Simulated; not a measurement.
# Neighbours in HfBe₂, shell by shell

HfBe₂ in the hexagonal space group P6/mmm, a = 3.732 Å and c = 3.146 Å. This is the relaxed structure, by PBE with D3(BJ) dispersion.

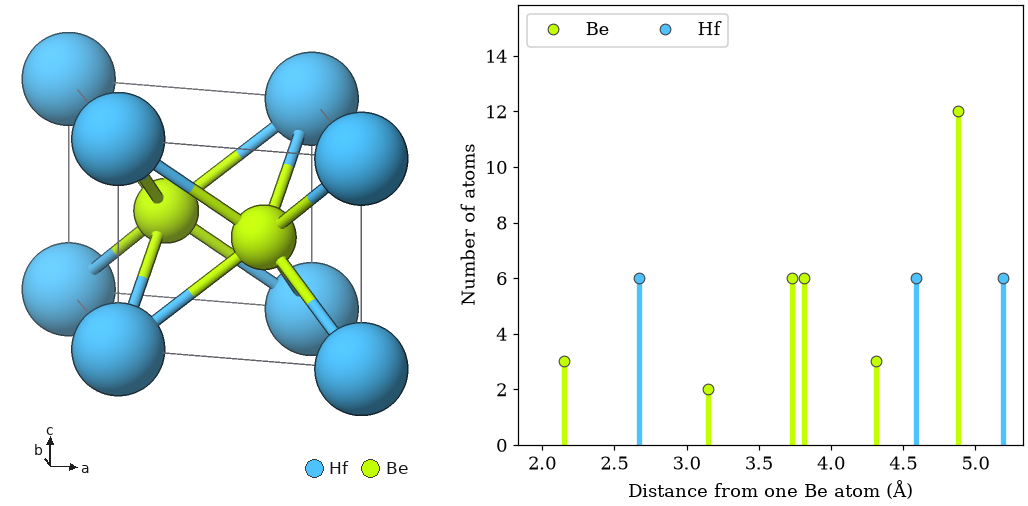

Counting outward from one Be, the atoms come in shells: 3 Be at 2.15 Å, 6 Hf at 2.67 Å, 2 Be at 3.15 Å and 6 Be at 3.73 Å. These are the distances at which a pair distribution function of the crystal peaks. The nearest atoms are Be themselves.

| distance (Å) | element | atoms |
| --- | --- | --- |
| 2.155 | Be | 3 |
| 2.668 | Hf | 6 |
| 3.146 | Be | 2 |
| 3.732 | Be | 6 |
| 3.813 | Be | 6 |
| 4.310 | Be | 3 |
| 4.588 | Hf | 6 |
| 4.881 | Be | 12 |
| 5.187 | Hf | 6 |

Whether HfBe₂ takes this structure at room conditions isn't tested here.

Measured cost: 7.8 s on 4 threads of Intel Xeon Platinum 8559C (Emerald Rapids), shared host (cell relaxation, PBE+D3(BJ), HfBe2, 3 atoms, k-mesh 12×12×12, cutoff 420 eV).
